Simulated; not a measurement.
# BaC₂: Seebeck coefficient, conductivity and power factor with holes

BaC₂ in the trigonal space group R3̄m, a = 5.083 Å and c = 7.362 Å, at 600 K. Bands from the unnamed code (r²SCAN, 18 × 18 × 18 k-points) were interpolated to a fine mesh. The curves assume rigid bands and one relaxation time τ for all carriers. The cell was relaxed with PBEsol.

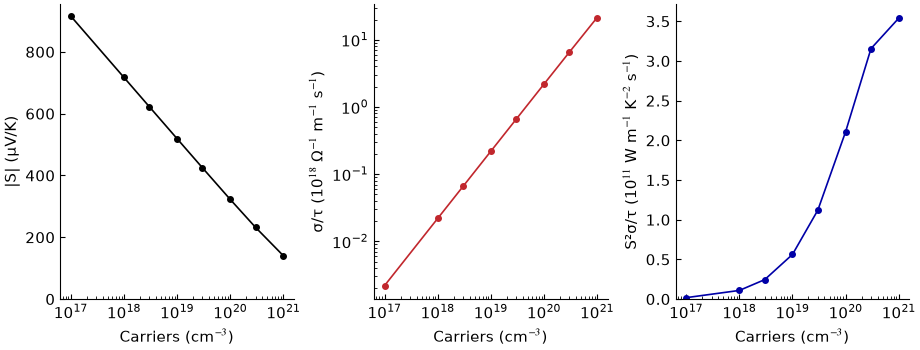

More holes conduct better but lower |S|; S²σ weighs the two. Here S²σ/τ still rises at 10²¹ cm⁻³, the heaviest doping shown, where |S| is 140 µV/K. To turn this into a power factor one needs τ, which these bands don't give: with τ = 10 fs it would be 35 µW cm⁻¹ K⁻². Dopants may not dissolve in such amounts. Whether BaC₂ takes this structure at room conditions isn't tested here.

Unless a measurement is named, the values are calculated.

Wall times in the study that this comes from, which may hold more runs than are used here (unnamed code, r2SCAN, BaC2, 3 atoms, k-mesh 9×9×9, cutoff 500 eV), all on 2 threads of Arm Neoverse V2, shared host:

| run | dense mesh | runs | wall time |
| --- | --- | --- | --- |
| SCF | – | 2 | 5.9 to 7.1 s each |
| SCF, dense-mesh levels and bands, from a saved state | 18×18×18 | 1 | 22 s |
| SCF and states at listed k-points, from a saved state | – | 1 | 7.8 s |
